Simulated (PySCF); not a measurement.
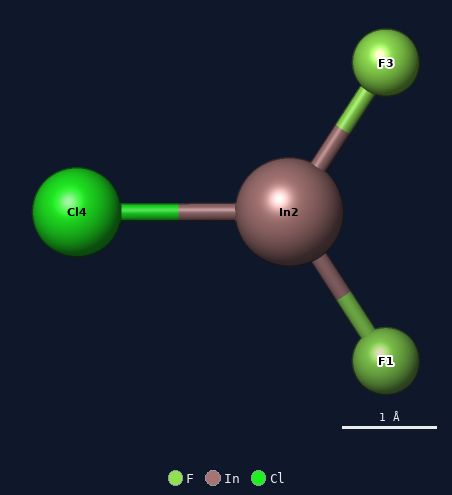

**Figure 1.** The input geometry (ball-and-stick view, seen at a tilt; atoms are numbered from 1 in the order of the input). Sticks mark near contacts. Bond lengths as drawn: Cl–In 2.28 Å and F–In 1.92 Å.

## Run report: InClF2 (charge +1), single-point calculation

The run: single-point calculation of InClF2, charge +1, multiplicity 2. Method and program: BP86/def2-TZVPD, UKS, core potentials def2-svp (PySCF 2.14.0).

The geometry is that of the parent species in another charge or spin state. The geometry comes from this level: PBE0-D4/def2-TZVP.

**Input (job.py)**
```python
from pyscf import gto, dft

system = gto.Mole()
system.atom = 'start.xyz'
system.charge = 1
system.max_memory = 1860
system.spin = 1
system.verbose = 4
system.ecp = {'In': 'def2-svp'}
system.basis = 'def2-tzvpd'
system.build()

mf = dft.UKS(system)
mf.xc = 'bp86'
mf.conv_tol = 1e-10
mf.grids.level = 4
mf.kernel()
if not mf.converged:
    mf = mf.newton().run(mf.mo_coeff, mf.mo_occ)

etot = mf.e_tot
print('E = %.10f Eh' % etot)
```

**File start.xyz**
```
4

F      0.588200     0.614600     1.749600
In     0.046700    -0.040500     0.025100
F      0.831500    -1.720700    -0.482100
Cl    -1.410900     1.086300    -1.312800
```

Run on 1 thread of Arm Neoverse V1, 24 GiB of memory available, shared host.

Run as:
```bash
OMP_NUM_THREADS=1 python job.py
```

**Log**
```
PySCF version 2.14.0

[INPUT] num. atoms = 4
[INPUT] num. electrons = 55
[INPUT] charge = 1
[INPUT] spin (= nelec alpha-beta = 2S) = 1
[INPUT] symmetry False subgroup None
[INPUT] Mole.unit = angstrom
[INPUT] Symbol           X                Y                Z      unit          X                Y                Z       unit  Magmom
[INPUT]  1 F      0.588200000000   0.614600000000   1.749600000000 AA    1.111536906469   1.161425676158   3.306264827539 Bohr   0.0
[INPUT]  2 In     0.046700000000  -0.040500000000   0.025100000000 AA    0.088250210017  -0.076533908045   0.047432125727 Bohr   0.0
[INPUT]  3 F      0.831500000000  -1.720700000000  -0.482100000000 AA    1.571307272576  -3.251651742539  -0.911036964653 Bohr   0.0
[INPUT]  4 Cl    -1.410900000000   1.086300000000  -1.312800000000 AA   -2.666214589149   2.052809489115  -2.480832456329 Bohr   0.0

nuclear repulsion = 244.158990578027
number of shells = 62
number of NR pGTOs = 279
number of NR cGTOs = 182
basis = def2-tzvpd
ecp = {'In': 'def2-svp'}

******** <class 'pyscf.dft.uks.UKS'> ********
method = UKS
initial guess = minao
damping factor = 0
level_shift factor = 0
DIIS = <class 'pyscf.scf.diis.CDIIS'>
diis_start_cycle = 1
diis_space = 8
diis_damp = 0
SCF conv_tol = 1e-10
SCF conv_tol_grad = None
SCF max_cycles = 50
direct_scf = True
direct_scf_tol = 1e-13
number electrons alpha = 28  beta = 27
XC library pyscf.dft.libxc version 7.0.0
    S. Lehtola, C. Steigemann, M. J.T. Oliveira, and M. A.L. Marques.,  SoftwareX 7, 1–5 (2018)
XC functionals = bp86
    A. D. Becke.,  Phys. Rev. A 38, 3098 (1988)
    J. P. Perdew.,  Phys. Rev. B 33, 8822 (1986)
radial grids:
    Treutler-Ahlrichs [JCP 102, 346 (1995); DOI:10.1063/1.469408] (M4) radial grids

becke partition: Becke, JCP 88, 2547 (1988); DOI:10.1063/1.454033
pruning grids: <function nwchem_prune>
grids dens level: 4
symmetrized grids: False
atomic radii adjust function: <function treutler_atomic_radii_adjust>
small_rho_cutoff = 0
Set gradient conv threshold to 1e-05
tot grids = 118496
init E= -817.824264952408
  alpha nocc = 28  HOMO = -0.6065518458216  LUMO = -0.564555172331651
  beta  nocc = 27  HOMO = -0.612705397423794  LUMO = -0.606551845821592

WARN: HOMO -0.6065518458216 >= LUMO -0.606551845821592

cycle= 1 E= -848.606319224737  delta_E= -30.8  |g|= 1.78  |ddm|=   33
  alpha nocc = 28  HOMO = -0.292753255459649  LUMO = -0.279458199525911
  beta  nocc = 27  HOMO = -0.292536220322232  LUMO = -0.290319452336167
  HOMO = -0.292536220322  LUMO = -0.290319452336  gap/eV = 0.06032
cycle= 2 E= -807.536181608245  delta_E= 41.1  |g|= 9.17  |ddm|= 7.45
  alpha nocc = 28  HOMO = -0.542707813262358  LUMO = -0.30412626357728
  beta  nocc = 27  HOMO = -0.545459389310618  LUMO = -0.539198167365464
  HOMO = -0.542707813262  LUMO = -0.539198167365  gap/eV = 0.09550
cycle= 3 E= -848.887022645792  delta_E= -41.4  |g|=  1.7  |ddm|= 4.48
  alpha nocc = 28  HOMO = -0.44859496646837  LUMO = -0.355481354088298
  beta  nocc = 27  HOMO = -0.445192683698564  LUMO = -0.441937853171029
  HOMO = -0.445192683699  LUMO = -0.441937853171  gap/eV = 0.08857
cycle= 4 E= -849.064495102817  delta_E= -0.177  |g|= 1.45  |ddm|= 2.75
  alpha nocc = 28  HOMO = -0.559915817544324  LUMO = -0.373270857791792
  beta  nocc = 27  HOMO = -0.555277575791242  LUMO = -0.544017480440546
  HOMO = -0.555277575791  LUMO = -0.544017480441  gap/eV = 0.30640
cycle= 5 E= -849.857545415224  delta_E= -0.793  |g|= 0.405  |ddm|= 1.65
  alpha nocc = 28  HOMO = -0.556025496622823  LUMO = -0.384818129633759
  beta  nocc = 27  HOMO = -0.551490293759853  LUMO = -0.546995794334894
  HOMO = -0.55149029376  LUMO = -0.546995794335  gap/eV = 0.12230
cycle= 6 E= -849.772041648346  delta_E= 0.0855  |g|= 0.499  |ddm|= 0.849
  alpha nocc = 28  HOMO = -0.564520523294321  LUMO = -0.381307020227884
  beta  nocc = 27  HOMO = -0.557149999081781  LUMO = -0.545886292629487
  HOMO = -0.557149999082  LUMO = -0.545886292629  gap/eV = 0.30650
cycle= 7 E= -849.898803366965  delta_E= -0.127  |g|= 0.242  |ddm|= 0.807
  alpha nocc = 28  HOMO = -0.567197690793745  LUMO = -0.381341533445681
  beta  nocc = 27  HOMO = -0.558690623886584  LUMO = -0.555343183795717
  HOMO = -0.558690623887  LUMO = -0.555343183796  gap/eV = 0.09109
cycle= 8 E= -849.789837377612  delta_E= 0.109  |g|= 0.492  |ddm|= 0.748
  alpha nocc = 28  HOMO = -0.565957540978672  LUMO = -0.381449301065179
  beta  nocc = 27  HOMO = -0.55957090883415  LUMO = -0.554077921564007
  HOMO = -0.559570908834  LUMO = -0.554077921564  gap/eV = 0.14947
cycle= 9 E= -849.741818957862  delta_E= 0.048  |g|= 0.56  |ddm|= 0.673
  alpha nocc = 28  HOMO = -0.570991646222221  LUMO = -0.381514041876083
  beta  nocc = 27  HOMO = -0.559840167696455  LUMO = -0.557613702470779
  HOMO = -0.559840167696  LUMO = -0.557613702471  gap/eV = 0.06059
cycle= 10 E= -849.930261617823  delta_E= -0.188  |g|= 0.165  |ddm|= 0.521
  alpha nocc = 28  HOMO = -0.571604690342381  LUMO = -0.382010692935255
  beta  nocc = 27  HOMO = -0.56231251790455  LUMO = -0.559503884955865
  HOMO = -0.562312517905  LUMO = -0.559503884956  gap/eV = 0.07643
cycle= 11 E= -849.940922765855  delta_E= -0.0107  |g|= 0.0942  |ddm|= 0.141
  alpha nocc = 28  HOMO = -0.572008167851345  LUMO = -0.38229222634764
  beta  nocc = 27  HOMO = -0.563174843023148  LUMO = -0.560106982691315
  HOMO = -0.563174843023  LUMO = -0.560106982691  gap/eV = 0.08348
cycle= 12 E= -849.939171882711  delta_E= 0.00175  |g|= 0.11  |ddm|= 0.0887
  alpha nocc = 28  HOMO = -0.572548303644405  LUMO = -0.382102126456012
  beta  nocc = 27  HOMO = -0.563729037901094  LUMO = -0.560003972835503
  HOMO = -0.563729037901  LUMO = -0.560003972836  gap/eV = 0.10136
cycle= 13 E= -849.946271981507  delta_E= -0.0071  |g|= 0.0275  |ddm|= 0.149
  alpha nocc = 28  HOMO = -0.572461731523892  LUMO = -0.382516352584052
  beta  nocc = 27  HOMO = -0.564132401788793  LUMO = -0.56089525506378
  HOMO = -0.564132401789  LUMO = -0.560895255064  gap/eV = 0.08809
cycle= 14 E= -849.933364836334  delta_E= 0.0129  |g|= 0.142  |ddm|= 0.158
  alpha nocc = 28  HOMO = -0.57262946708247  LUMO = -0.382621259533738
  beta  nocc = 27  HOMO = -0.564134473883927  LUMO = -0.561048935140277
  HOMO = -0.564134473884  LUMO = -0.56104893514  gap/eV = 0.08396
cycle= 15 E= -849.928933506671  delta_E= 0.00443  |g|= 0.164  |ddm|= 0.0327
  alpha nocc = 28  HOMO = -0.572833975961698  LUMO = -0.382671153259951
  beta  nocc = 27  HOMO = -0.564287784068638  LUMO = -0.561003272829076
  HOMO = -0.564287784069  LUMO = -0.561003272829  gap/eV = 0.08938
cycle= 16 E= -849.940310101196  delta_E= -0.0114  |g|= 0.0993  |ddm|= 0.081
  alpha nocc = 28  HOMO = -0.573197358927585  LUMO = -0.382511561578283
  beta  nocc = 27  HOMO = -0.56452867620859  LUMO = -0.561124863523856
  HOMO = -0.564528676209  LUMO = -0.561124863524  gap/eV = 0.09262
cycle= 17 E= -849.943704888413  delta_E= -0.00339  |g|= 0.0658  |ddm|= 0.0587
  alpha nocc = 28  HOMO = -0.573310468291904  LUMO = -0.38254947367321
  beta  nocc = 27  HOMO = -0.564309427759869  LUMO = -0.56041542745144
  HOMO = -0.56430942776  LUMO = -0.560415427451  gap/eV = 0.10596
cycle= 18 E= -849.94589454254  delta_E= -0.00219  |g|= 0.0328  |ddm|= 0.125
  alpha nocc = 28  HOMO = -0.573245752201915  LUMO = -0.382474556710682
  beta  nocc = 27  HOMO = -0.564350922550319  LUMO = -0.560625741111673
  HOMO = -0.56435092255  LUMO = -0.560625741112  gap/eV = 0.10137
cycle= 19 E= -849.946621156502  delta_E= -0.000727  |g|= 0.00559  |ddm|= 0.0448
  alpha nocc = 28  HOMO = -0.573229585331416  LUMO = -0.38247348341147
  beta  nocc = 27  HOMO = -0.564439940940208  LUMO = -0.560659517697923
  HOMO = -0.56443994094  LUMO = -0.560659517698  gap/eV = 0.10287
cycle= 20 E= -849.946603943022  delta_E= 1.72e-05  |g|= 0.00711  |ddm|= 0.0114
  alpha nocc = 28  HOMO = -0.573287569129034  LUMO = -0.382464644447802
  beta  nocc = 27  HOMO = -0.564443913724109  LUMO = -0.560625899474605
  HOMO = -0.564443913724  LUMO = -0.560625899475  gap/eV = 0.10389
cycle= 21 E= -849.946631972126  delta_E= -2.8e-05  |g|= 0.00304  |ddm|= 0.0126
  alpha nocc = 28  HOMO = -0.573265697720477  LUMO = -0.382467552631131
  beta  nocc = 27  HOMO = -0.564432524071601  LUMO = -0.560613975560116
  HOMO = -0.564432524072  LUMO = -0.56061397556  gap/eV = 0.10391
cycle= 22 E= -849.946636594969  delta_E= -4.62e-06  |g|= 0.00132  |ddm|= 0.00226
  alpha nocc = 28  HOMO = -0.573255732901146  LUMO = -0.382466086372319
  beta  nocc = 27  HOMO = -0.564429871382737  LUMO = -0.560615881766725
  HOMO = -0.564429871383  LUMO = -0.560615881767  gap/eV = 0.10378
cycle= 23 E= -849.946637716818  delta_E= -1.12e-06  |g|= 0.000113  |ddm|= 0.00163
  alpha nocc = 28  HOMO = -0.573257632419995  LUMO = -0.382468322331143
  beta  nocc = 27  HOMO = -0.564432023407461  LUMO = -0.560618025956215
  HOMO = -0.564432023407  LUMO = -0.560618025956  gap/eV = 0.10378
cycle= 24 E= -849.946637718149  delta_E= -1.33e-09  |g|= 9.25e-05  |ddm|= 8.39e-05
  alpha nocc = 28  HOMO = -0.573257199971594  LUMO = -0.382467497867399
  beta  nocc = 27  HOMO = -0.564431353660844  LUMO = -0.560616932570807
  HOMO = -0.564431353661  LUMO = -0.560616932571  gap/eV = 0.10380
cycle= 25 E= -849.946637722145  delta_E= -4e-09  |g|= 4.16e-05  |ddm|= 9.98e-05
  alpha nocc = 28  HOMO = -0.573257292703271  LUMO = -0.38246755314872
  beta  nocc = 27  HOMO = -0.564431374072822  LUMO = -0.560616932781755
  HOMO = -0.564431374073  LUMO = -0.560616932782  gap/eV = 0.10380
cycle= 26 E= -849.946637722741  delta_E= -5.95e-10  |g|= 2.27e-05  |ddm|= 3.66e-05
  alpha nocc = 28  HOMO = -0.573257224968751  LUMO = -0.382467623055564
  beta  nocc = 27  HOMO = -0.564431417507746  LUMO = -0.56061711514141
  HOMO = -0.564431417508  LUMO = -0.560617115141  gap/eV = 0.10379
cycle= 27 E= -849.946637722927  delta_E= -1.86e-10  |g|= 1.33e-05  |ddm|= 4.22e-05
  alpha nocc = 28  HOMO = -0.573257228122119  LUMO = -0.382467553505907
  beta  nocc = 27  HOMO = -0.564431367357771  LUMO = -0.560617049586887
  HOMO = -0.564431367358  LUMO = -0.560617049587  gap/eV = 0.10379
cycle= 28 E= -849.946637723026  delta_E= -9.91e-11  |g|= 5.49e-06  |ddm|= 1e-05
  alpha nocc = 28  HOMO = -0.573259628840253  LUMO = -0.382467815745168
  beta  nocc = 27  HOMO = -0.564432238338475  LUMO = -0.560616724223872
  HOMO = -0.564432238338  LUMO = -0.560616724224  gap/eV = 0.10383
```

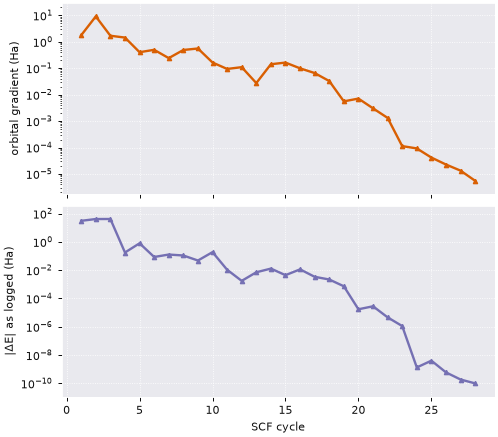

**Figure 2.** Convergence of the self-consistent field: orbital gradient and size of the energy change against the SCF cycle. The residual falls unevenly and jumps up by a factor of two or more 3 times on the way down.

```
Extra cycle  E= -849.9466376739  delta_E= 4.91e-08  |g|= 0.000317  |ddm|= 0.000401
SCF not converged.
SCF energy = -849.9466376739 after 50 cycles  <S^2> = 0.75297588  2S+1 = 2.0029737

******** <class 'pyscf.soscf.newton_ah.SecondOrderUKS'> ********
method = SecondOrderUKS
initial guess = minao
damping factor = 0
level_shift factor = 0
DIIS = <class 'pyscf.scf.diis.CDIIS'>
diis_start_cycle = 1
diis_space = 8
diis_damp = 0
SCF conv_tol = 1e-10
SCF conv_tol_grad = None
SCF max_cycles = 50
direct_scf = True
direct_scf_tol = 1e-13
number electrons alpha = 28  beta = 27
XC library pyscf.dft.libxc version 7.0.0
    S. Lehtola, C. Steigemann, M. J.T. Oliveira, and M. A.L. Marques.,  SoftwareX 7, 1–5 (2018)
XC functionals = bp86
    A. D. Becke.,  Phys. Rev. A 38, 3098 (1988)
    J. P. Perdew.,  Phys. Rev. B 33, 8822 (1986)
radial grids:
    Treutler-Ahlrichs [JCP 102, 346 (1995); DOI:10.1063/1.469408] (M4) radial grids

becke partition: Becke, JCP 88, 2547 (1988); DOI:10.1063/1.454033
pruning grids: <function nwchem_prune>
grids dens level: 4
symmetrized grids: False
atomic radii adjust function: <function treutler_atomic_radii_adjust>
small_rho_cutoff = 0
******** <class 'pyscf.dft.uks.UKS'> Newton solver flags ********
SCF tol = 1e-10
conv_tol_grad = None
max. SCF cycles = 50
direct_scf = True
direct_scf_tol = 1e-13
max_cycle_inner = 12
max_stepsize = 0.05
ah_start_tol = 1e+09
ah_level_shift = 0
ah_conv_tol = 1e-12
ah_lindep = 1e-14
ah_start_cycle = 1
ah_max_cycle = 40
ah_grad_trust_region = 2.5
kf_interval = 4
kf_trust_region = 5
canonicalization = True
Set conv_tol_grad to 1e-05
  alpha nocc = 28  HOMO = -0.57310872223076  LUMO = -0.38245293450174
  beta  nocc = 27  HOMO = -0.564369076326609  LUMO = -0.560633758706504
  HOMO = -0.564369076327  LUMO = -0.560633758707  gap/eV = 0.10164
Initial guess E= -849.9466376739  |g|= 0.000316763
macro= 0  E= -849.94663772304  delta_E= -4.91402e-08  |g|= 4.67121e-06  2 KF 6 JK
macro= 1  E= -849.946637723045  delta_E= -4.77485e-12  |g|= 1.55985e-06  1 KF 2 JK
Canonicalize SCF orbitals
macro X = 2  E=-849.946637723045  |g|= 1.55985e-06  total 4 KF 11 JK
converged SCF energy = -849.946637723045  <S^2> = 0.75297615  2S+1 = 2.0029739
E = -849.9466377230 Eh
```

**Summary**

- outcome: converged
- total energy: −849.946638 hartree
- basis functions: 182
- ⟨S²⟩: 0.753
- wall time: 2.4 min
- peak memory: 1.8 GiB

**Remarks**

Also noted for this run: the logged alpha LUMO, the gap or both are in doubt.
